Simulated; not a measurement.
## Collinear magnetic orders of hypothetical GdPd2N2

A self-consistent run ends on one state, which hangs on the start. Several orders of hypothetical GdPd2N2 are therefore started and their energies compared.

Program: an electronic-structure code. Level of theory: LDA with U = 6 eV on Gd f; plane-wave spin-polarised DFT, collinear, default PAW files, relaxation of atoms and cell. Results are calculated unless marked as measured.

## (1) The structure

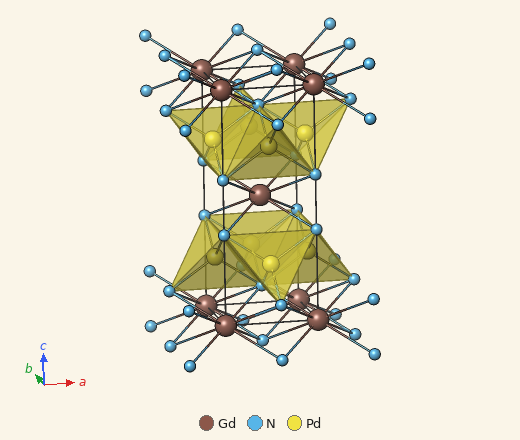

Start, viewed slightly off an axis; gadolinium brown, nitrogen blue, palladium yellow. This picture shows the conventional cell, with its axes. Some periodic images of atoms are drawn too.

## (2) A first, coarse relaxation

Cell and atoms are relaxed together, until forces and stress fall under their thresholds.

File input.yaml:

```yaml
crystal:
  lattice:
    - [-2.000373, 2.000373, 5.113374]
    - [2.000373, -2.000373, 5.113374]
    - [2.000373, 2.000373, -5.113374]
  atoms:
    - { symbol: Gd, position: [0.0, 0.0, 0.0], spin: 7.0 }
    - { symbol: "N", position: [0.616944, 0.616944, 0.0] }
    - { symbol: "N", position: [0.383056, 0.383056, 0.0] }
    - { symbol: Pd, position: [0.25, 0.75, 0.5] }
    - { symbol: Pd, position: [0.75, 0.25, 0.5] }
magnetization:
  spin_polarized: true
kpoints:
  mp_grid: { grid: [8, 8, 8] }
hamiltonian:
  xc: lda
  hubbard: { sites: [{ species: Gd, l: f, u_eff: 6.0 }] }
scf:
  occupations: { method: fermi_dirac, width: 0.1 }
  lower_state_search: "off"
relax:
  adjacent_minimum: "off"
  f_tol: 0.05
  max_steps: 40
  cell: { stress_tol: 0.5 }
```

On the command line:

```sh
> dft run input.yaml --threads 2 --pin off --max-ram 5120MiB --backend cpu --events-out ev --progress --plain --runs-dir out
```

Numbers of over 12 decimals in the logs are rounded to 6 here.

Output:

```text
basis.fft_grid_basis auto: the FFT boxes are laid along the combinations [[1, 0, 1], [0, 1, 1], [0, 0, 1]] of the cell's own vectors, 4.001, 4.001 and 5.844 Å long. The dense box has 27×27×40 points. Along the cell's own vectors, as sized, it would have 40×40×40, 2.19 times as many. Of the 16 symmetry operations that the crystal satisfies within crystal.symmetry.tolerance (time reversal apart; of a slab, those that k [...]
Gd: projections on atomic orbitals take those of the free atom [Kr 4d10] 4f7 5s2 5p6 5d1 6s2, of charge +0.00 (hamiltonian.pseudopotentials.projection_atoms); the dataset's partial waves leave at most 2.5e-4 of an orbital's norm unspanned inside its sphere
N: projections on atomic orbitals take those of the free atom [He] 2s2 2p3, of charge +0.00 (hamiltonian.pseudopotentials.projection_atoms); the dataset's partial waves leave at most 9.3e-9 of an orbital's norm unspanned inside its sphere
Pd: projections on atomic orbitals take those of the free atom [Ar 3d10] 4s2 4p6 4d10, of charge +0.00 (hamiltonian.pseudopotentials.projection_atoms); the dataset's partial waves leave at most 1.0e-5 of an orbital's norm unspanned inside its sphere
Engine: dft, aarch64-unknown-linux-gnu
Pseudopotentials: kind: paw
Pseudopotential: Gd, paw, valence charge 18, recommended cutoff 420 eV (normal), Gd.paw
Pseudopotential: N, paw, valence charge 5, recommended cutoff 420 eV (normal), N.paw
Pseudopotential: Pd, paw, valence charge 18, recommended cutoff 420 eV (normal), Pd.paw
Functional definition: SPW92
  exchange = slater_x
  correlation = pw_c
Crystal: 5 atoms, lattice volume = 81.845 Å³
Basis set: ecut = 420 eV, 1605 PW (Γ), FFT grids on a1+a3, a2+a3, a3
Bands: 43, of which v1, the nominal top of the filled ones, is band 32 counted from 1 (31 counted from 0)
Symmetry: 16 space group operations
Space group: I4/mmm (ITA 139), of the structure as read, at distance tolerance 4.3e-5 Å
Magnetic group: BNS 139.531 (UNI 1191), of the structure as read, at distance tolerance 4.3e-5 Å
k-points: 59 of 512
Non-local potential: Gd, projectors of the file, l = 0: 3, l = 1: 2, l = 2: 2, l = 3: 3
Non-local potential: N, projectors of the file, l = 0: 2, l = 1: 2, l = 2: 1
Non-local potential: Pd, projectors of the file, l = 0: 2, l = 1: 2, l = 2: 2, l = 3: 1
PAW form: soft (Blöchl's): semilocal exchange-correlation on the pseudo side does not see the compensation charge
PAW frozen core: Gd, regenerated for the run's functional, and the local potential with it (the file was generated under x = pbe(κ = 0.804, μ = 0.219515), c = pbe(β = 0.066725))
PAW frozen core: N, regenerated for the run's functional, and the local potential with it (the file was generated under x = pbe(κ = 0.804, μ = 0.219515), c = pbe(β = 0.066725))
PAW frozen core: Pd, regenerated for the run's functional, and the local potential with it (the file was generated under x = pbe(κ = 0.804, μ = 0.219515), c = pbe(β = 0.066725))
PAW one-centre angular grid: Gd, 590 points (default); XC on 64 Gauss nodes
PAW one-centre angular grid: N, 110 points (default); XC on 64 Gauss nodes
PAW one-centre angular grid: Pd, 590 points (default); XC on 64 Gauss nodes
Initial density: superposition of atomic densities (chi_scale 0.1, normalization cell, long waves kept (reshape's long-wave potential 0.03 eV rms))
Starting moments: Σ|m| = 7 μB on 1 of 5 sites
Initial wavefunctions: pseudopotential atomic-orbital guess
Functional: x = slater, c = lda
SCF iter   1: F=—  HF=-23614.447739 eV  |F-HF|=—  |Δ(HF+E_count)|=         —  Δρ=6.00e-1 (↑3.26e-1 ↓6.00e-1)  dr2=1.28e3  dr2_m=2.40e1  M=2.343 μB ∫|m|=2.609 μB  β_m=0.30  ethr=3.10e-3  ⟨swp⟩=5.4  Hψ=16102  notcnv=0
[...]
relax step   8: F+E_penalty+E_count = -23563.58296987 eV  Δ(F+E_penalty+E_count) = -1.808e-1 eV  max|allowed force component| = 2.065e0 eV/Å  Δτ_max = 0.0105 Å  P = -2.865 GPa  Ω = 65.315 Å³  energy of the carried Pulay correction = +3.543e-2 eV  (10 SCF iters, accepted)
relax step  10: F+E_penalty+E_count = -23563.75190084 eV  Δ(F+E_penalty+E_count) = -7.089e-3 eV  max|allowed force component| = 2.924e-2 eV/Å  Δτ_max = 0.0010 Å  P = +0.341 GPa  Ω = 65.643 Å³  energy of the carried Pulay correction = +3.465e-2 eV  (7 SCF iters, dr2 threshold 5.00e-7 eV, accepted)
relax step  11: F+E_penalty+E_count = -23563.73614110 eV  Δ(F+E_penalty+E_count) = +1.576e-2 eV  max|allowed force component| = 2.611e-2 eV/Å  Δτ_max = 0.0000 Å  P = +0.015 GPa  Ω = 65.643 Å³  stress off target by 2.23e-1 GPa  SCF on the basis re-selected at this cell (its energy is not comparable with the rows above)  (6 SCF iters)
basis re-selected at this cell: Δ(F+E_penalty+E_count) = +1.576e-2 eV, ΔP = -0.326 GPa vs the last step (what re-selecting the basis moved, of the pressure what is left beyond the Pulay correction that the steps carried, after the strain that the cell walked since its last selection, with what the two solves' SCF thresholds leave and, on support functions, any second-order correction that the steps lacked; it is no measure of the basis error at this ecutwfc). The dense FFT grid was sized anew with the basis: this SCF ran on 25×25×40 points, the steps before it on 27×27×40, so part of this shift can come from that change (see relax.cell in the input reference). [rest of the remark cut]
SCF converged after 6 iterations
Magnetization: 7.1262 μB (35.5631 up, 28.4369 down)
Absolute magnetization: 7.2078 μB (∫|ρ↑−ρ↓|, with the PAW one-centre terms)
Spin contamination: 0.0997 ħ² per cell (⟨S²⟩ above its minimum at these occupations)
Per-site moments (μB) at R_I (Å): [(6.987360, 1.111529), (-0.0089302, 0.527668), (-0.0089302, 0.527668), (0.00331308, 1.052290), (0.00331308, 1.052290)]
Free energy (F): -23563.736141 eV
Harris-Foulkes:  -23563.736141 eV  (|F-HF|=3.20e-9)
Internal energy: -23563.648608 eV  (E = F + TS)
E sigma→0 (E₀):  -23563.692374 eV
Entropy (-TS):   -0.087533 eV (-17.507 meV/atom)
Fermi energy:    17.751105 eV
--- Per-component energies (eV) ---
  E_band       = -249.999902
  E_kinetic    = 1697.678308
  E_local      = -5960.634761  (includes V_loc(G=0)·N_el)
  E_nonlocal   = 835.099068
  E_hartree    = 2420.538239
  E_xc         = -687.641795
  E_vxc        = -829.717542  (∫ρ·V_xc dr)
  E_hubbard    = 0.150882  (on-site DFT+U / exact-exchange correction)
  E_vhub       = -20.828633  (the Hubbard potential's part of the band-sum identity)
  E_paw        = -13726.795233  (= ΣΔE_a)
  E_vpaw       = -812.669968  (= ΣTr[D̂ρ^β])
  E_aug_tail   = 0.000553  (compensation charges beyond the density's cutoff)
  E_ewald      = -8144.844457
  E_core_change = 2.800589  (= ΣΔE_core)
  E_smearing   = -0.087533  (= −TS)
  E_closure    = -0.000000  (closes the sum)
  Σ components = -23563.736141   (vs F -23563.736141, Δ=0.00e0)
--- Forces (eV/Å), atoms counted from 1 ---
  atom   1  Gd     0.00000000     0.00000000     0.00000000
  atom   2  N     -0.00000000     0.00000000    -0.02611485
  atom   3  N     -0.00000000     0.00000000     0.02611485
  atom   4  Pd     0.00000000    -0.00000000     0.00000000
  atom   5  Pd     0.00000000    -0.00000000     0.00000000
  max |Σ_I F_I| component: 4.16e-17 eV/Å
--- Stress (GPa, compression-positive) ---
        0.133917       0.000000      -0.000000
        0.000000       0.133917      -0.000000
        0.000000       0.000000      -0.223097
  P = ⅓ Tr σ = 0.0149 GPa (0.149 kbar)
Occupation matrices written to <dir>
--- Relaxed structure (10 steps of the walk, 9 accepted, 1 SCFs on fresh bases) ---
  F+E_penalty+E_count = -23563.73614110 eV   max|allowed force component| = 2.611e-2 eV/Å   (the final SCF, on the basis selected at the relaxed cell)
  cell:  # Å, volume = 65.6430 Å³
    - [-1.850928, 1.850928, 4.790148]
    - [1.850928, -1.850928, 4.790148]
    - [1.850928, 1.850928, -4.790148]
  atoms:
    - { symbol: Gd, position: [5.428035503686785e-19, 5.428035503686787e-19, 0] }
    - { symbol: N, position: [0.566762, 0.566762, 0] }
    - { symbol: N, position: [0.433238, 0.433238, 0] }
    - { symbol: Pd, position: [0.250000, 0.750000, 0.500000] }
    - { symbol: Pd, position: [0.750000, 0.250000, 0.500000] }
```

The job ended after 2.4 min (2 threads of Arm Neoverse V1, shared host; peak memory 0.72 GiB; 4.7 min of CPU time).

The steps of the relaxation:

```tsv
step	energy less that of the first step (eV)	largest force component (eV/Å)	pressure (GPa)	volume (Å³)
1	0.0000	0.2882	-25.56	81.84
2	-1.4387	0.2554	-14.10	71.08
3	-1.8766	0.8599	4.36	63.00
4	-1.9643	0.7240	2.27	63.44
5	-2.1589	1.1912	1.22	63.40
6	-2.9693	1.9827	3.46	63.02
7	-1.3336	21.6363	30.44	63.98
8	-3.1501	2.0646	-2.87	65.32
9	-3.3120	0.0356	2.21	64.86
10	-3.3190	0.0292	0.34	65.64
11*	-3.3033	0.0261	0.01	65.64
```

Relaxation steps marked * repeat the geometry before them on a plane-wave basis chosen anew for their cell, so energy and pressure can jump there. Relaxation step 7 was tried and not accepted.

Forces are held to the 16 operations that the run works with; a distortion that breaks them can't arise in this run.

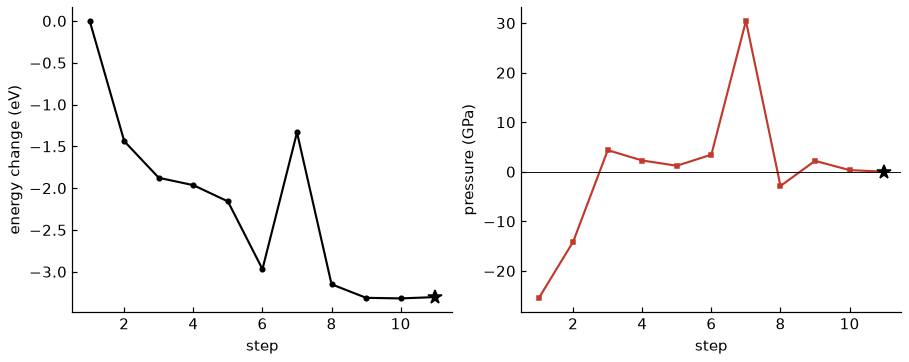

Energy and pressure along the relaxation. Stars mark steps on a basis chosen anew.

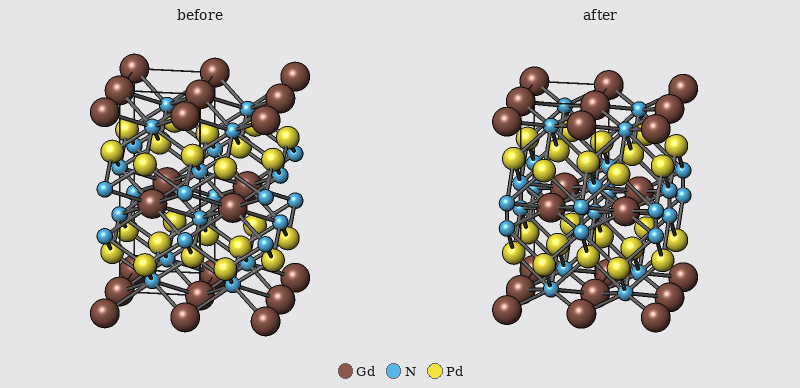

Before and after, at one scale.

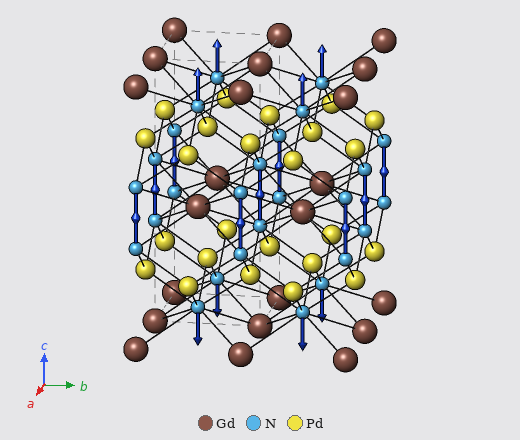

Displacements in the relaxation, exaggerated, measured against the changing cell; the longest in the cell stands for 0.48 Å. 2×2×1 conventional cells are drawn. Some periodic images of atoms are drawn too.

```tsv
conventional cell, symmetrised	before	after	change
a (Å)	4.001	3.702	-7.5 %
b (Å)	4.001	3.702	-7.5 %
c (Å)	10.227	9.580	-6.3 %
volume (Å³/atom)	16.37	13.13	-19.8 %
```

The atoms that moved most (Å, as changes of fractional coordinates times the final cell):

```tsv
atom	dx	dy	dz	length
N2	0.000	0.000	-0.481	0.481
N3	0.000	0.000	0.481	0.481
```

The relaxed structure:

```cif
data_structure
_symmetry_space_group_name_H-M 'P 1'
_symmetry_Int_Tables_number 1
_cell_length_a 5.4587
_cell_length_b 5.4587
_cell_length_c 5.4587
_cell_angle_alpha 140.358
_cell_angle_beta 140.358
_cell_angle_gamma 57.309
_cell_volume 65.64
loop_
_atom_site_label
_atom_site_type_symbol
_atom_site_fract_x
_atom_site_fract_y
_atom_site_fract_z
_atom_site_occupancy
Gd1 Gd 0.00000 0.00000 0.00000 1
N2 N 0.56676 0.56676 0.00000 1
N3 N 0.43324 0.43324 0.00000 1
Pd4 Pd 0.25000 0.75000 0.50000 1
Pd5 Pd 0.75000 0.25000 0.50000 1
```

The relaxation ends with a largest force component of 0.026 eV/Å and a pressure of 0.01 GPa.

## (3) Relaxation

This relaxation starts from the cell in which the run before ended, with a plane-wave basis chosen for that cell.

input.yaml, the sections that differ from step 2:

```yaml
crystal:
  lattice:
    - [-1.8509284, 1.8509284, 4.79014776]
    - [1.8509284, -1.8509284, 4.79014776]
    - [1.8509284, 1.8509284, -4.79014776]
  atoms:
    - { symbol: Gd, position: [0.0, 0.0, 0.0], spin: 7.0 }
    - { symbol: "N", position: [0.56676182, 0.56676182, 0.0] }
    - { symbol: "N", position: [0.43323818, 0.43323818, 0.0] }
    - { symbol: Pd, position: [0.25, 0.75, 0.5] }
    - { symbol: Pd, position: [0.75, 0.25, 0.5] }
kpoints:
  mp_grid: { grid: [12, 12, 12] }
relax:
  adjacent_minimum: "off"
  f_tol: 0.01
  max_steps: 60
  cell: {}
# magnetization, hamiltonian, scf: as in step 2
```

Output:

```text
[...]
Crystal: 5 atoms, lattice volume = 65.643 Å³
Basis set: ecut = 420 eV, 1277 PW (Γ), FFT grids on a1+a3, a2+a3, a3
Bands: 43, of which v1, the nominal top of the filled ones, is band 32 counted from 1 (31 counted from 0)
Symmetry: 16 space group operations
[...]
k-points: 163 of 1728
[...]
Starting moments: Σ|m| = 7 μB on 1 of 5 sites
[...]
SCF iter   1: F=—  HF=-23602.363157 eV  |F-HF|=—  |Δ(HF+E_count)|=         —  Δρ=6.48e-1 (↑3.19e-1 ↓6.48e-1)  dr2=9.94e2  dr2_m=2.51e1  M=1.388 μB ∫|m|=1.475 μB  β_m=0.30  ethr=3.10e-3  ⟨swp⟩=5.9  Hψ=48111  notcnv=0
[...]
SCF iter  14: F=-23563.736831 eV  HF=-23563.736831 eV  |F-HF|=8.30e-8  |Δ(HF+E_count)|=   3.25e-9  Δρ=4.99e-6 (↑3.24e-6 ↓4.99e-6)  dr2=8.80e-8  dr2_m=2.07e-9  M=7.133 μB ∫|m|=7.212 μB  ethr=1.56e-10  ⟨swp⟩=4.2  Hψ=45445  notcnv=0
SCF 1 converged in 14 iterations: F = -23563.736831 eV  dr2 = 8.80e-8
[...]
relax step   1: F+E_penalty+E_count = -23563.73683136 eV  Δ(F+E_penalty+E_count) = +0.000e0 eV  max|allowed force component| = 7.285e-3 eV/Å  Δτ_max = 0.0000 Å  P = -0.017 GPa  Ω = 65.643 Å³  (14 SCF iters, dr2 threshold 1.00e-7 eV, accepted)
[...]
relax step   2: F+E_penalty+E_count = -23563.73689068 eV  Δ(F+E_penalty+E_count) = -5.932e-5 eV  max|allowed force component| = 6.277e-3 eV/Å  Δτ_max = 0.0006 Å  P = +0.013 GPa  Ω = 65.625 Å³  energy of the carried Pulay correction = +9.702e-6 eV  (5 SCF iters, dr2 threshold 6.59e-8 eV, accepted)
[...]
relax step   3: F+E_penalty+E_count = -23563.73689180 eV  Δ(F+E_penalty+E_count) = -1.125e-6 eV  max|allowed force component| = 5.999e-3 eV/Å  Δτ_max = 0.0000 Å  P = +0.013 GPa  Ω = 65.625 Å³  stress off target by 3.88e-2 GPa  SCF on the basis re-selected at this cell (its energy is not comparable with the rows above)  (6 SCF iters)
basis re-selected at this cell: Δ(F+E_penalty+E_count) = -1.125e-6 eV, ΔP = +0.000 GPa vs the last step (what re-selecting the basis moved, of the pressure what is left beyond the Pulay correction that the steps carried, after the strain that the cell walked since its last selection, with what the two solves' SCF thresholds leave and, on support functions, any second-order correction that the steps lacked; it is no m [...]
SCF converged after 6 iterations
Magnetization: 7.1334 μB (35.5667 up, 28.4333 down)
Absolute magnetization: 7.2134 μB (∫|ρ↑−ρ↓|, with the PAW one-centre terms)
[...]
Per-site moments (μB) at R_I (Å): [(6.989630, 1.111933), (-0.00876748, 0.527598), (-0.00876748, 0.527598), (0.00348661, 1.051817), (0.00348661, 1.051817)]
Free energy (F): -23563.736892 eV
[...]
Internal energy: -23563.651245 eV  (E = F + TS)
E sigma→0 (E₀):  -23563.694069 eV
Entropy (-TS):   -0.085646 eV (-17.129 meV/atom)
Fermi energy:    17.752388 eV
[...]
--- Forces (eV/Å), atoms counted from 1 ---
  atom   1  Gd     0.00000000     0.00000000     0.00000000
  atom   2  N      0.00000000     0.00000000    -0.00599853
  atom   3  N     -0.00000000    -0.00000000     0.00599853
  atom   4  Pd     0.00000000    -0.00000000     0.00000000
  atom   5  Pd    -0.00000000     0.00000000     0.00000000
  max |Σ_I F_I| component: 8.67e-18 eV/Å
--- Stress (GPa, compression-positive) ---
        0.038791       0.000000       0.000000
        0.000000       0.038791      -0.000000
        0.000000       0.000000      -0.038823
  P = ⅓ Tr σ = 0.0129 GPa (0.129 kbar)
Occupation matrices written to <dir>
--- Relaxed structure (2 steps of the walk, 2 accepted, 1 SCFs on fresh bases) ---
[...]
cell:  # Å, volume = 65.6254 Å³
    - [-1.851655, 1.851655, 4.785109]
    - [1.851655, -1.851655, 4.785109]
    - [1.851655, 1.851655, -4.785109]
  atoms:
    - { symbol: Gd, position: [0, 0, 0] }
    - { symbol: N, position: [0.566823, 0.566823, 0] }
    - { symbol: N, position: [0.433177, 0.433177, 0] }
    - { symbol: Pd, position: [0.25, 0.75, 0.5] }
    - { symbol: Pd, position: [0.75, 0.25, 0.5] }
```

It took 1.7 min on 2 threads; peak memory 1.1 GiB.

Relaxation path:

```tsv
step	energy less that of the first step (eV)	largest force component (eV/Å)	pressure (GPa)	volume (Å³)
1	0.0000	0.0073	-0.02	65.64
2	-0.0001	0.0063	0.01	65.63
3*	-0.0001	0.0060	0.01	65.63
```

Relaxation steps marked * repeat the geometry before them on a plane-wave basis chosen anew for their cell, so energy and pressure can jump there.

The run keeps the 16 symmetry operations that it works with, so distortions that break them were not tested.

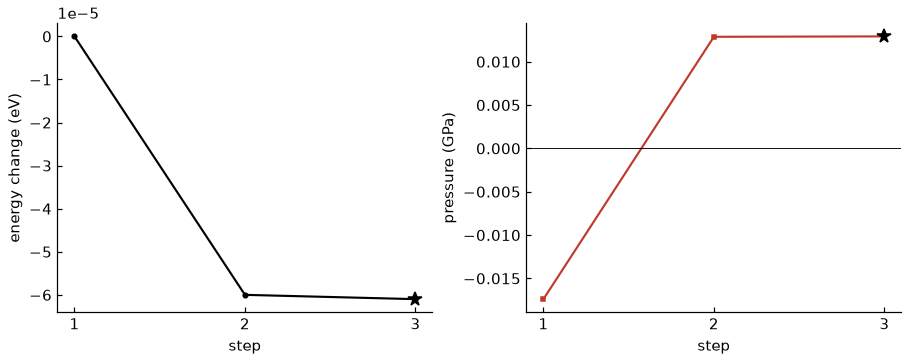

Energy and pressure along the relaxation. Stars mark steps on a basis chosen anew.

```tsv
conventional cell, symmetrised	before	after	change
a (Å)	3.702	3.703	+0.0 %
b (Å)	3.702	3.703	+0.0 %
c (Å)	9.580	9.570	-0.1 %
volume (Å³/atom)	13.13	13.13	-0.0 %
```

The relaxed structure:

```cif
data_structure
_symmetry_space_group_name_H-M 'P 1'
_symmetry_Int_Tables_number 1
_cell_length_a 5.4548
_cell_length_b 5.4548
_cell_length_c 5.4548
_cell_angle_alpha 140.313
_cell_angle_beta 140.313
_cell_angle_gamma 57.379
_cell_volume 65.63
loop_
_atom_site_label
_atom_site_type_symbol
_atom_site_fract_x
_atom_site_fract_y
_atom_site_fract_z
_atom_site_occupancy
Gd1 Gd 0.00000 0.00000 0.00000 1
N2 N 0.56682 0.56682 0.00000 1
N3 N 0.43318 0.43318 0.00000 1
Pd4 Pd 0.25000 0.75000 0.50000 1
Pd5 Pd 0.75000 0.25000 0.50000 1
```

The cell shrank by 0.0 % in volume.

(Part 1 of 2 ends here.)

[Logs and program files are shortened in this print: banners, set-up blocks, solver, clock and traceback lines can be left out without a mark of their own.]

[Logs are printed without paths, hosts, clocks, repeated set-up lines and the standing remarks that a program may print on its own settings, such as how far it seeks lower states.]

[Hosts, paths, dates, database ids (printed as entryN), source tags and the programs' standing remarks are cut or masked in the printed files.]

[Where a cell is said to come from a database of computed structures, the database is the Materials Project.]
